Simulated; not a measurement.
# The crystal structure of PdSe₂O₅

PdSe₂O₅ (space group C2/c, No. 15), a = 12.203 Å, b = 5.706 Å, c = 7.110 Å and β = 107.3°. The picture shows the structure after relaxing cell and atoms with PBEsol.

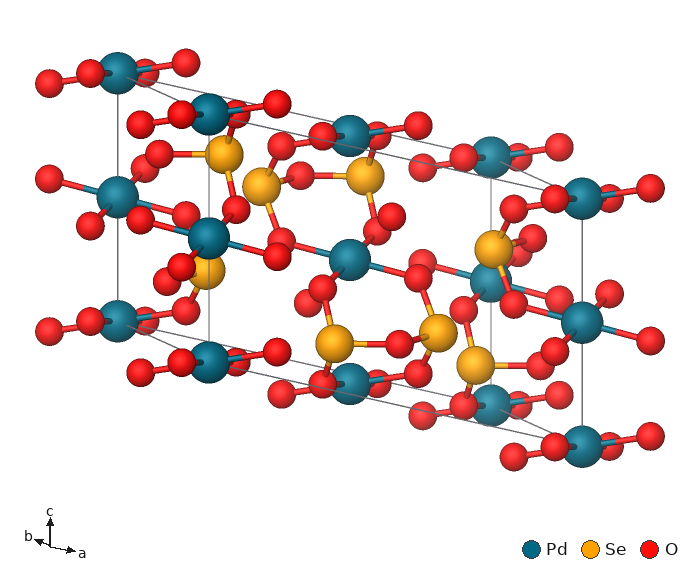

Thin lines mark the conventional cell. Atoms beyond the cell are drawn where they complete the neighbours of those inside.

Each Pd has four O neighbours, 2.01 Å away, in a flat square. Each Se has three O neighbours, 1.69–1.81 Å away. The bonds drawn link the atoms into chains.

With 4 formula units in a cell of 472.8 Å³ the density is 4.84 g/cm³. The structure is taken as given: this run doesn't tell whether it is the form that the compound takes at room conditions.

The run (cell relaxation, PBEsol, PdSe2O5, 16 atoms, k-mesh 5×5×4, cutoff 420 eV) took 85 s on 4 threads of Arm Neoverse V2, shared host.
